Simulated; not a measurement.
# BaSnF6 (R-3): Ba_Sn, q = −1

How does the lattice of BaSnF6 (R-3) respond to Ba_Sn at charge −1, and which states lie at the filling edge? The model is a cell of 64 host atoms with 1 Sn taken out and 1 Ba put in.

Method: plane-wave PAW DFT, PBEsol and LDA; relaxation and single points of a defect supercell at fixed charge in a uniform background.

## (1) Starting point

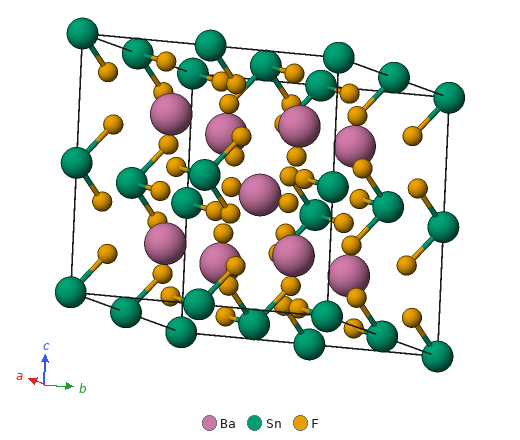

The starting structure, seen slightly off an axis (barium pink, tin teal, fluorine orange). Bonds to atoms that aren't drawn are left out. Some periodic images of atoms are drawn too.

The cell holds 64 atoms: 9 Ba, 7 Sn and 48 F. Cell: a = 9.874 Å, b = 9.874 Å, c = 9.874 Å, α = 97.5°, β = 97.5°, γ = 97.5°. It derives from BaSnF6 (space group R-3). Nearest the centre at fractional (0.750, 0.750, 0.750): Ba58 at 0.00 Å, F61 at 1.98 Å, F63 at 1.98 Å, F62 at 1.98 Å, F59 at 1.98 Å, F60 at 1.98 Å, F64 at 1.98 Å, F52 at 3.65 Å. The cell carries charge −1.

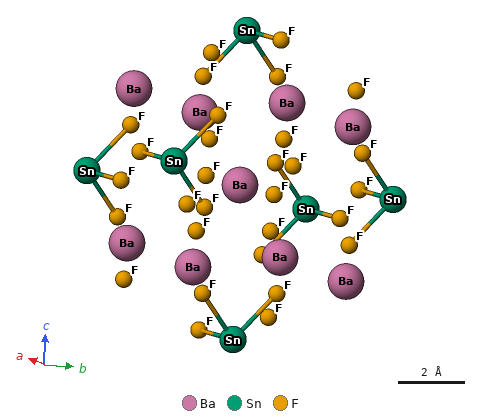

The atoms within 5 Å of the centre.

Structure file:

```xyz
64
Lattice="7.4210 4.2845 4.9054 -7.4210 4.2845 4.9054 0.0000 -8.5691 4.9054" Properties=species:S:1:pos:R:3 pbc="T T T"
Ba    0.0000    0.0000    0.0000
Sn    0.0000    0.0000    3.6791
F     0.3280   -1.5173    2.4463
F     1.1500    1.0427    2.4463
F     1.4780   -0.4746    4.9118
F    -1.1500   -1.0427    4.9118
F    -0.3280    1.5173    4.9118
F    -1.4780    0.4746    2.4463
Ba    0.0000   -4.2845    2.4527
Sn    0.0000   -4.2845    6.1318
F     0.3280   -5.8018    4.8990
F     1.1500   -3.2418    4.8990
F     1.4780   -4.7591    7.3646
F    -1.1500   -5.3272    7.3646
F    -0.3280   -2.7673    7.3646
F    -1.4780   -3.8100    4.8990
Ba   -3.7105    2.1423    2.4527
Sn   -3.7105    2.1423    6.1318
F    -3.3825    0.6250    4.8990
F    -2.5605    3.1850    4.8990
F    -2.2325    1.6677    7.3646
F    -4.8605    1.0996    7.3646
F    -4.0385    3.6596    7.3646
F    -5.1885    2.6168    4.8990
Ba   -3.7105   -2.1423    4.9054
Sn   -3.7105   -2.1423    8.5845
F    -3.3825   -3.6596    7.3518
F    -2.5605   -1.0996    7.3518
F    -2.2325   -2.6168    9.8173
F    -4.8605   -3.1850    9.8173
F    -4.0385   -0.6250    9.8173
F    -5.1885   -1.6677    7.3518
Ba    3.7105    2.1423    2.4527
Sn    3.7105    2.1423    6.1318
F     4.0385    0.6250    4.8990
F     4.8605    3.1850    4.8990
F     5.1885    1.6677    7.3646
F     2.5605    1.0996    7.3646
F     3.3825    3.6596    7.3646
F     2.2325    2.6168    4.8990
Ba    3.7105   -2.1423    4.9054
Sn    3.7105   -2.1423    8.5845
F     4.0385   -3.6596    7.3518
F     4.8605   -1.0996    7.3518
F     5.1885   -2.6168    9.8173
F     2.5605   -3.1850    9.8173
F     3.3825   -0.6250    9.8173
F     2.2325   -1.6677    7.3518
Ba    0.0000    4.2845    4.9054
Sn    0.0000    4.2845    8.5845
F     0.3280    2.7673    7.3518
F     1.1500    5.3272    7.3518
F     1.4780    3.8100    9.8173
F    -1.1500    3.2418    9.8173
F    -0.3280    5.8018    9.8173
F    -1.4780    4.7591    7.3518
Ba    0.0000    0.0000    7.3582
Ba    0.0000    0.0000   11.0372
F     0.3280   -1.5173    9.8045
F     1.1500    1.0427    9.8045
F     1.4780   -0.4746   12.2700
F    -1.1500   -1.0427   12.2700
F    -0.3280    1.5173   12.2700
F    -1.4780    0.4746    9.8045
```

Known beforehand: the electronic dielectric constant, (2.44, 2.44, 2.55), and the static one, (10.54, 10.54, 10.08), from a response run on this crystal (DFPT, PBEsol) at that run's own cell.

The cell's shortest repeat is 9.9 Å.

The total moment is held at 1 μB.

## (2) Geometry, PBEsol

Each atom starts 0.05 Å or so off its site in a random direction: a symmetric start keeps its symmetry, and would miss off-centre moves and Jahn–Teller distortions. Forces are taken at one point at (¼, ¼, ¼). The cell holds 1 electron more than the neutral one, with a uniform background that keeps it neutral on the whole. The electron count is odd, so at least one spin is unpaired; this run locks the moment at 1 μB.

qm1_M1.relax/input.yaml

```yaml
crystal:
  lattice:
    - [3.71051528, 2.14226698, 2.45272063]
    - [-3.71051528, 2.14226698, 2.45272063]
    - [0.0, -4.28453401, 2.45272058]
  atoms:
    - { symbol: Ba, position: [0.0, 0.0, 0.0] }
    - { symbol: Sn, position: [0.5, 0.5, 0.5] }
    - { symbol: F, position: [0.25862019, 0.17021854, 0.56854978] }
    - { symbol: F, position: [0.56854978, 0.25862019, 0.17021854] }
    - { symbol: F, position: [0.82978146, 0.43145022, 0.74137981] }
    - { symbol: F, position: [0.43145022, 0.74137981, 0.82978146] }
    - { symbol: F, position: [0.74137981, 0.82978146, 0.43145022] }
    - { symbol: F, position: [0.17021854, 0.56854978, 0.25862019] }
  supercell: [2, 2, 2]
  defects: [{ substitution: { at: 57, symbol: Ba } }]
total_charge: -1
basis:
  ecutwfc: 420
  xc_grid: 2
hamiltonian:
  xc: pbesol
kpoints:
  mp_grid: { grid: [1, 1, 1], shift: [0.25, 0.25, 0.25] }
magnetization:
  spin_polarized: true
  initial_magnetization: 1
  spin_locking: { lock_magnetization: hard }
scf:
  occupations: { method: fixed }
  max_iter: 100
output:
  forces: true
  charged_corrections:
    epsilon: [2.44, 2.44, 2.55]
    static_epsilon: [10.54, 10.54, 10.08]
relax:
  f_tol: 0.02
  max_steps: 80
  random_displacement: { amplitude: 0.05, seed: 6410 }
checkpoint:
  write: "../qm1_M1.relax.run"
  compress: false
  write_wavefunctions: true
  write_every: 100000
```

Run with:

```sh
> dft run input.yaml --threads 4 --pin off --max-ram 7536MiB --backend cpu --events-out ev --progress --plain --runs-dir out
```

Numbers of over 12 decimals in the logs are rounded to 6 here.

Log:

```text
[... repeated set-up lines and file paths are left out, and long positions are rounded to six places ...]
Engine: dft, aarch64-unknown-linux-gnu
Pseudopotentials: kind: paw
Pseudopotential: Ba, paw, valence charge 10, recommended cutoff 420 eV (normal), Ba.paw
Pseudopotential: Sn, paw, valence charge 14, recommended cutoff 420 eV (normal), Sn.paw
Pseudopotential: F, paw, valence charge 7, recommended cutoff 420 eV (normal), F.paw
Functional definition: PBEsol
  exchange = pbesol_x
  correlation = pbesol_c
Crystal: 64 atoms, lattice volume = 935.830 Å³
Basis set: ecut = 420 eV, 18341 PW (Γ), exchange–correlation on 144×144×144 points (8 copies of the dense FFT grid, shifted against one another)
Bands: 327, of which v1, the nominal top of the filled ones, is band 263 counted from 1 (262 counted from 0)
Symmetry: 1 space group operations
k-points: 1
Non-local potential: Ba, projectors of the file, l = 0: 3, l = 1: 2, l = 2: 2, l = 3: 2
Non-local potential: Sn, projectors of the file, l = 0: 2, l = 1: 2, l = 2: 2, l = 3: 2
Non-local potential: F, projectors of the file, l = 0: 2, l = 1: 2, l = 2: 1
PAW form: soft (Blöchl's): semilocal exchange-correlation on the pseudo side does not see the compensation charge
PAW frozen core: Ba, regenerated for the run's functional, and the local potential with it (the file was generated under x = pbe(κ = 0.804, μ = 0.219515), c = pbe(β = 0.066725))
PAW frozen core: Sn, regenerated for the run's functional, and the local potential with it (the file was generated under x = pbe(κ = 0.804, μ = 0.219515), c = pbe(β = 0.066725))
PAW frozen core: F, regenerated for the run's functional, and the local potential with it (the file was generated under x = pbe(κ = 0.804, μ = 0.219515), c = pbe(β = 0.066725))
PAW one-centre angular grid: Ba, 194 points (default); XC on 64 Gauss nodes
PAW one-centre angular grid: Sn, 590 points (default); XC on 64 Gauss nodes
PAW one-centre angular grid: F, 110 points (default); XC on 64 Gauss nodes
Initial density: superposition of atomic densities (chi_scale 0.1, normalization cell, long waves kept (reshape's long-wave potential 0.09 eV rms))
Starting moments: Σ|m| = 1 μB on 64 of 64 sites
Initial wavefunctions: pseudopotential atomic-orbital guess
Functional: x = pbesol(κ = 0.804, μ = 0.123457), c = pbesol(β = 0.046)
SCF iter   1: F=—  HF=-132922.729914 eV  |F-HF|=—  |Δ(HF+E_count)|=         —  Δρ=5.91e-2 (↑5.71e-2 ↓5.91e-2)  dr2=1.36e2  dr2_m=2.38e-1  M=1.000 μB ∫|m|=1.073 μB  β_m=0.30  ethr=3.10e-3  ⟨swp⟩=6.0  Hψ=2234  notcnv=0  defer=124
preconditioner: auto → Resta (q_TF=auto, 2.478 Å⁻¹)  ε∞=3.8  [insulator: Δε(μ)=0.089 eV  Ē_g=16.326 eV  n_scr=224 (ndim 8)  ℏωp=27.3 eV  f_vac=0.000  ε∞_Penn≈3.8]
spin=Collinear: Resta preconditioning applied to the charge; magnetization (m = ρ↑ − ρ↓) channel mixes plain (no charge-response kernel on spin).
SCF iter   2: F=—  HF=-132894.300594 eV  |F-HF|=—  |Δ(HF+E_count)|=    2.84e1  Δρ=2.65e-2 (↑2.56e-2 ↓2.65e-2)  dr2=3.44e1  dr2_m=2.96e-1  M=1.000 μB ∫|m|=1.111 μB  β_m=0.40  ethr=3.10e-3  ⟨swp⟩=4.0  Hψ=1201  notcnv=0  defer=124
SCF iter   3: F=—  HF=-132884.129191 eV  |F-HF|=—  |Δ(HF+E_count)|=    1.02e1  Δρ=1.19e-2 (↑1.19e-2 ↓1.15e-2)  dr2=9.57e0  dr2_m=5.51e-2  M=1.000 μB ∫|m|=1.085 μB  β_m=0.54  ethr=3.10e-3  ⟨swp⟩=3.5  Hψ=1444  notcnv=0  defer=124
SCF iter   4: F=—  HF=-132880.432601 eV  |F-HF|=—  |Δ(HF+E_count)|=    3.70e0  Δρ=6.89e-3 (↑5.38e-3 ↓6.89e-3)  dr2=1.64e0  dr2_m=2.66e-2  M=1.000 μB ∫|m|=1.080 μB  β_m=0.53  ethr=1.82e-3  ⟨swp⟩=3.0  Hψ=1103  notcnv=0  defer=124
SCF iter   5: F=—  HF=-132879.984521 eV  |F-HF|=—  |Δ(HF+E_count)|=   4.48e-1  Δρ=3.84e-3 (↑2.65e-3 ↓3.84e-3)  dr2=3.31e-1  dr2_m=1.28e-2  M=1.000 μB ∫|m|=1.083 μB  β_m=0.62  ethr=3.12e-4  ⟨swp⟩=3.0  Hψ=1137  notcnv=0  defer=124
SCF iter   6: F=—  HF=-132879.984362 eV  |F-HF|=—  |Δ(HF+E_count)|=   1.58e-4  Δρ=3.43e-3 (↑1.76e-3 ↓3.43e-3)  dr2=1.84e-1  dr2_m=1.05e-2  M=1.000 μB ∫|m|=1.080 μB  β_m=0.57  ethr=6.31e-5  ⟨swp⟩=3.0  Hψ=1057  notcnv=0  defer=125
SCF iter   7: F=—  HF=-132879.966635 eV  |F-HF|=—  |Δ(HF+E_count)|=   1.77e-2  Δρ=6.05e-4 (↑4.18e-4 ↓6.05e-4)  dr2=8.58e-3  dr2_m=2.60e-4  M=1.000 μB ∫|m|=1.079 μB  β_m=0.62  ethr=3.51e-5  ⟨swp⟩=3.0  Hψ=1014  notcnv=0  defer=125
SCF iter   8: F=—  HF=-132879.969765 eV  |F-HF|=—  |Δ(HF+E_count)|=   3.13e-3  Δρ=4.61e-4 (↑2.49e-4 ↓4.61e-4)  dr2=3.22e-3  dr2_m=1.97e-4  M=1.000 μB ∫|m|=1.078 μB  β_m=0.60  ethr=1.63e-6  ⟨swp⟩=2.5  Hψ=1216  notcnv=0  defer=125
SCF iter   9: F=—  HF=-132879.970265 eV  |F-HF|=—  |Δ(HF+E_count)|=   4.99e-4  Δρ=1.68e-4 (↑1.08e-4 ↓1.68e-4)  dr2=4.62e-4  dr2_m=2.06e-5  M=1.000 μB ∫|m|=1.077 μB  β_m=0.61  ethr=6.13e-7  ⟨swp⟩=2.0  Hψ=1051  notcnv=0  defer=125
SCF iter  10: F=—  HF=-132879.970446 eV  |F-HF|=—  |Δ(HF+E_count)|=   1.81e-4  Δρ=4.98e-5 (↑4.89e-5 ↓4.98e-5)  dr2=6.31e-5  dr2_m=1.88e-7  M=1.000 μB ∫|m|=1.077 μB  β_m=0.61  ethr=8.79e-8  ⟨swp⟩=2.0  Hψ=1050  notcnv=0  defer=125
SCF iter  11: F=—  HF=-132879.970478 eV  |F-HF|=—  |Δ(HF+E_count)|=   3.21e-5  Δρ=1.75e-5 (↑1.56e-5 ↓1.75e-5)  dr2=8.72e-6  dr2_m=1.44e-7  M=1.000 μB ∫|m|=1.077 μB  β_m=0.72  ethr=1.90e-9  ⟨swp⟩=3.0  Hψ=2232  notcnv=0
SCF iter  12: F=-132879.970486 eV  HF=-132879.970486 eV  |F-HF|=6.40e-8  |Δ(HF+E_count)|=   8.39e-6  Δρ=8.12e-6 (↑6.95e-6 ↓8.12e-6)  dr2=1.54e-6  dr2_m=3.11e-8  M=1.000 μB ∫|m|=1.077 μB  ethr=1.66e-9  ⟨swp⟩=3.0  Hψ=1648  notcnv=0
SCF 1 converged in 12 iterations: F = -132879.970486 eV  dr2 = 1.54e-6
  greatest PAW one-centre occupation: 0.998 electrons in one spin orbital (limit 2), on the Sn atom at site 25 (counted from 0), in its partial waves of l = 2
relax step   1: F+E_penalty+E_count = -132879.97048610 eV  Δ(F+E_penalty+E_count) = +0.000e0 eV  max|allowed force component| = 6.477e0 eV/Å  Δτ_max = 0.0000 Å  (12 SCF iters, dr2 threshold 1.00e-5 eV, accepted)
[... the SCF cycles and remarks between the steps are left out from here to the last step ...]
relax step   2: F+E_penalty+E_count = -132886.55798763 eV  Δ(F+E_penalty+E_count) = -6.588e0 eV  max|allowed force component| = 2.628e0 eV/Å  Δτ_max = 0.1960 Å  (9 SCF iters, dr2 threshold 1.00e-4 eV, accepted)
relax step   3: F+E_penalty+E_count = -132888.57921124 eV  Δ(F+E_penalty+E_count) = -2.021e0 eV  max|allowed force component| = 6.685e-1 eV/Å  Δτ_max = 0.1908 Å  (10 SCF iters, dr2 threshold 1.00e-4 eV, accepted)
relax step   4: F+E_penalty+E_count = -132888.94455092 eV  Δ(F+E_penalty+E_count) = -3.653e-1 eV  max|allowed force component| = 1.161e-1 eV/Å  Δτ_max = 0.1716 Å  (13 SCF iters, dr2 threshold 2.89e-5 eV, accepted)
relax step   5: F+E_penalty+E_count = -132888.95011977 eV  Δ(F+E_penalty+E_count) = -5.569e-3 eV  max|allowed force component| = 9.580e-2 eV/Å  Δτ_max = 0.0240 Å  (10 SCF iters, dr2 threshold 8.43e-7 eV, accepted)
relax step   6: F+E_penalty+E_count = -132888.95356721 eV  Δ(F+E_penalty+E_count) = -3.447e-3 eV  max|allowed force component| = 8.333e-3 eV/Å  Δτ_max = 0.0157 Å  (11 SCF iters, dr2 threshold 5.74e-7 eV, accepted)
iter 1 solved again at ethr=6.09e-12 eV; its pass at ethr=3.10e-3 eV (dr2=3.20e-8 eV) is discarded
SCF iter   1: F=—  HF=-132888.953567 eV  |F-HF|=—  |Δ(HF+E_count)|=         —  Δρ=1.67e-6 (↑4.75e-7 ↓1.67e-6)  dr2=3.22e-8  dr2_m=4.83e-9  M=1.000 μB ∫|m|=1.088 μB  β_m=0.30  ethr=6.09e-12  ⟨swp⟩=2.0  Hψ=1608  notcnv=0  defer=114
iter 2 did not close the SCF: its close was put off for a magnetic moment that had not settled (scf_convergence_deferred on its scf_iter line)
SCF iter   2: F=-132888.953567 eV  HF=-132888.953567 eV  |F-HF|=3.79e-8  |Δ(HF+E_count)|=   2.68e-9  Δρ=2.19e-6 (↑3.77e-7 ↓2.19e-6)  dr2=4.88e-8  dr2_m=8.38e-9  M=1.000 μB ∫|m|=1.088 μB  β_m=0.22  ethr=6.09e-12  ⟨swp⟩=3.0  Hψ=1261  notcnv=0
SCF iter   3: F=-132888.953567 eV  HF=-132888.953567 eV  |F-HF|=2.50e-9  |Δ(HF+E_count)|=   2.74e-9  Δρ=2.79e-7 (↑2.45e-7 ↓2.79e-7)  dr2=2.25e-9  dr2_m=4.91e-11  M=1.000 μB ∫|m|=1.088 μB  ethr=6.09e-12  ⟨swp⟩=1.0  Hψ=1621  notcnv=0
SCF 7 converged in 3 iterations: F = -132888.953567 eV  dr2 = 2.25e-9
relax step   7: F+E_penalty+E_count = -132888.95356724 eV  Δ(F+E_penalty+E_count) = -2.314e-8 eV  max|allowed force component| = 8.339e-3 eV/Å  Δτ_max = 0.0000 Å  (3 SCF iters, accepted)
NSCF: frozen V_eff on 1 k-points
the band table was solved once a step of the walk had ended and its energy, with any forces and stress, was formed, with the checks that follow a solve (2958 applications of the Hamiltonian). They found nothing against the state; [...]
SCF converged after 3 iterations
Magnetization: 1.0000 μB (263.0000 up, 262.0000 down)
Absolute magnetization: 1.0872 μB (∫|ρ↑−ρ↓|, with the PAW one-centre terms)
Spin contamination: 0.0011 ħ² per cell (⟨S²⟩ above its minimum at these occupations)
Per-site moments (μB) at R_I (Å): [(-0.000803796, 1.102172), (2.8460572942022058e-5, 0.816456), (6.695141170694294e-5, 0.816456), [... 61 left out ...]
Free energy (F): -132888.953567 eV
Harris-Foulkes:  -132888.953567 eV  (|F-HF|=2.50e-9)
Internal energy: -132888.953567 eV  (E = F + TS)
E sigma→0 (E₀):  -132888.953567 eV
Fermi energy:    4.169538 (↑ 4.084609, ↓ 4.169538) eV
--- Per-component energies (eV) ---
  E_band       = -2633.683895
  E_kinetic    = 12750.326781
  E_local      = -39226.438810  (includes V_loc(G=0)·N_el)
  E_nonlocal   = 3878.182487
  E_hartree    = 16416.721810
  E_xc         = -7916.194299
  E_vxc        = -6754.181723  (∫ρ·V_xc dr)
  E_paw        = -84105.875959  (= ΣΔE_a)
  E_vpaw       = -6115.113106  (= ΣTr[D̂ρ^β])
  E_aug_tail   = 0.097221  (compensation charges beyond the density's cutoff)
  E_ewald      = -34691.166821
  E_core_change = 5.394023  (= ΣΔE_core)
  E_smearing   = -0.000000  (= −TS)
  E_closure    = 0.000000  (closes the sum)
  E_deformation_potential = -14.672977  (in the stress; not in F)
  Σ components = -132888.953567   (vs F -132888.953567, Δ=0.00e0)
--- Forces (eV/Å), atoms counted from 1 ---
  atom   1  Ba     0.00021962    -0.00016297     0.00541132
  atom   2  Sn    -0.00077537     0.00118663     0.00088225
  [... 29 atoms left out ...]
  atom  32  F     -0.00746087    -0.00043122    -0.00355466
  [... 10 atoms left out ...]
  atom  43  F      0.00440852    -0.00501019    -0.00373550
  [... 8 atoms left out ...]
  atom  52  F      0.00267811     0.00640400    -0.00310324
  [... 5 atoms left out ...]
  atom  58  Ba     0.00062810     0.00057839    -0.00108784
  atom  59  F     -0.00004576    -0.00142165    -0.00322146
  atom  60  F      0.00060351    -0.00010095    -0.00280251
  atom  61  F      0.00121303    -0.00112722     0.00406583
  atom  62  F     -0.00173166    -0.00081817     0.00324473
  atom  63  F     -0.00020045     0.00146546     0.00385763
  atom  64  F     -0.00202034     0.00109746    -0.00402094
  max |Σ_I F_I| component: 8.26e-7 eV/Å
--- Charged-cell corrections in eV (Makov–Payne, q = -1.000 e, ε = [10.540, 10.540, 10.080]) ---
  F (periodic)     = -132888.953567  (uncorrected; the corrections below are reported, never added to it)
  E_corr1          = +0.201651  (monopole, q²α_M/2ε̄L, of the cell on which ε is isotropic)
  F Makov-Payne    = -132888.751916  (F + E_corr1; no measured alignment; for a localised charge, not one spread in a band: unchecked)
  no potential alignment in this run, which stands beside a crystal: run the host's input off dft write-host-input, and read the two finished runs by dft place-levels (neither reads a slab, a wire or a sheet, whose cell leaves a vacuum)
--- Band table (eV) ---
  k-point 0 ↑: bands = ["-19.6015", "-19.5852", "-19.5850", "-19.5588", [... 319 left out ...] "14.9236", "14.9239", "15.0554", "15.1840"]
  k-point 0 ↓: bands = ["-19.5999", "-19.5841", "-19.5839", "-19.5578", [... 319 left out ...] "14.9276", "14.9279", "15.0567", "15.1881"]
--- Relaxed structure (7 steps of the walk, 7 accepted, 0 SCFs on fresh bases) ---
  F+E_penalty+E_count = -132888.95356724 eV   max|allowed force component| = 8.339e-3 eV/Å
  atoms:
    - { symbol: Ba, position: [0.001779, 0.001999, 0.001910] }
    - { symbol: Sn, position: [0.250201, 0.250464, 0.250479] }
    [... 29 atoms left out ...]
    - { symbol: F, position: [0.079513, 0.785545, 0.637539] }
    [... 10 atoms left out ...]
    - { symbol: F, position: [0.637342, 0.079672, 0.785617] }
    [... 8 atoms left out ...]
    - { symbol: F, position: [0.785235, 0.637621, 0.079527] }
    [... 5 atoms left out ...]
    - { symbol: Ba, position: [0.750063, 0.750397, 0.750720] }
    - { symbol: F, position: [0.600595, 0.542630, 0.767729] }
    - { symbol: F, position: [0.767607, 0.601071, 0.542894] }
    - { symbol: F, position: [0.957913, 0.733113, 0.899968] }
    - { symbol: F, position: [0.732979, 0.900147, 0.958280] }
    - { symbol: F, position: [0.899700, 0.957967, 0.733080] }
    - { symbol: F, position: [0.542608, 0.767788, 0.600922] }
```

It took 4 min on 4 threads of Arm Neoverse V2, shared host; peak memory 3.4 GiB; 16 min of CPU time.

Step by step:

| step | energy less that of the first step (eV) | largest force component (eV/Å) |
| --- | --- | --- |
| 1 | 0.0000 | 6.4766 |
| 2 | -6.5875 | 2.6276 |
| 3 | -8.6087 | 0.6685 |
| 4 | -8.9741 | 0.1161 |
| 5 | -8.9796 | 0.0958 |
| 6 | -8.9831 | 0.0083 |
| 7 | -8.9831 | 0.0083 |

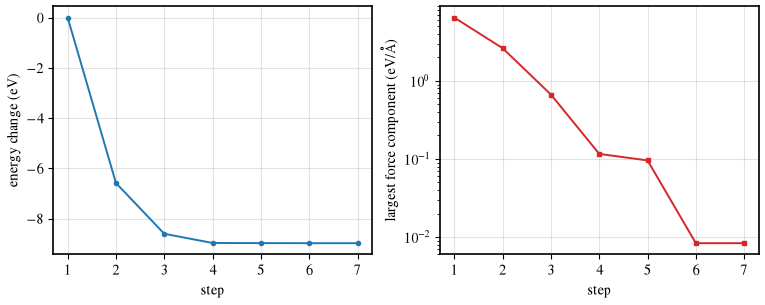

Energy and largest force along the relaxation.

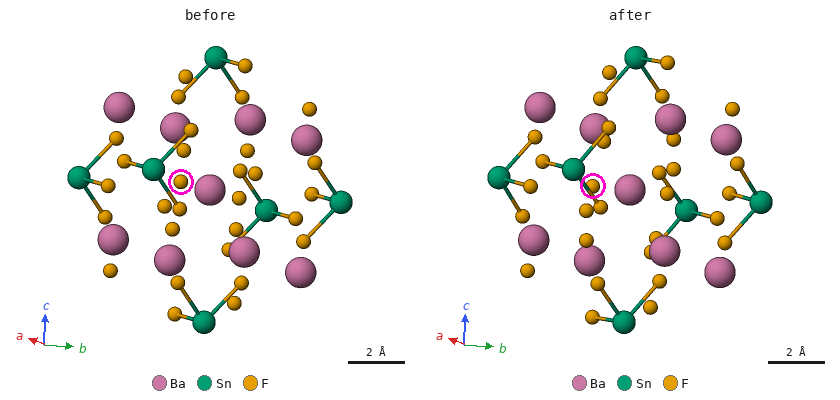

Before and after: the atoms that start within 5 Å of the centre. F59, which moves most, is ringed if it is among them.

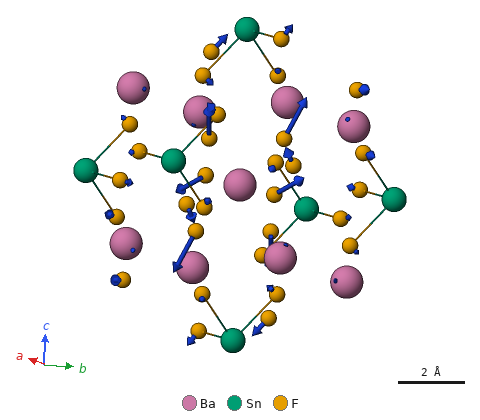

Displacements in the relaxation from the typed sites near the centre, exaggerated, the mean shift taken out; the longest in the cell stands for 0.48 Å.

The atoms that moved most (Å, from the sites as typed, ahead of the random displacement, the mean shift of all atoms taken out):

| atom | dx | dy | dz | length |
| --- | --- | --- | --- | --- |
| F59 | 0.104 | -0.162 | -0.436 | 0.477 |
| F62 | -0.089 | -0.171 | 0.436 | 0.477 |
| F61 | 0.192 | 0.009 | 0.434 | 0.475 |
| F64 | -0.191 | -0.009 | -0.434 | 0.475 |
| F60 | 0.088 | 0.170 | -0.433 | 0.474 |
| F63 | -0.103 | 0.161 | 0.433 | 0.473 |
| F36 | -0.023 | 0.134 | 0.151 | 0.203 |
| F15 | -0.127 | 0.046 | -0.151 | 0.202 |

The largest force component ends at 0.0083 eV/Å, within the tolerance of 0.02 eV/Å. The energy fell by 8.98 eV, counted from the randomly displaced start.

Neighbours of Ba58 at the end:

| atom | distance (Å) |
| --- | --- |
| F59 | 2.405 |
| F62 | 2.405 |
| F61 | 2.405 |
| F64 | 2.405 |
| F63 | 2.406 |
| F60 | 2.406 |
| F29 | 3.556 |
| F52 | 3.556 |
| F47 | 3.560 |
| F43 | 3.560 |
| F54 | 3.564 |
| F32 | 3.564 |

[end of part 1 of 2]

[Logs are printed without paths, hosts, clocks, repeated set-up lines and the standing remarks that a program may print on its own settings, such as how far it seeks lower states.]

[Hosts, paths, dates, database ids (printed as entryN), source tags and the programs' standing remarks are cut or masked in the printed files.]

[A defect's name tells the site on which it was built; relaxed atoms can leave that site.]

[For some hosts the program warned that the k-mesh of the response run may be too coarse for force constants and the static dielectric constant; such warnings are not shown here.]
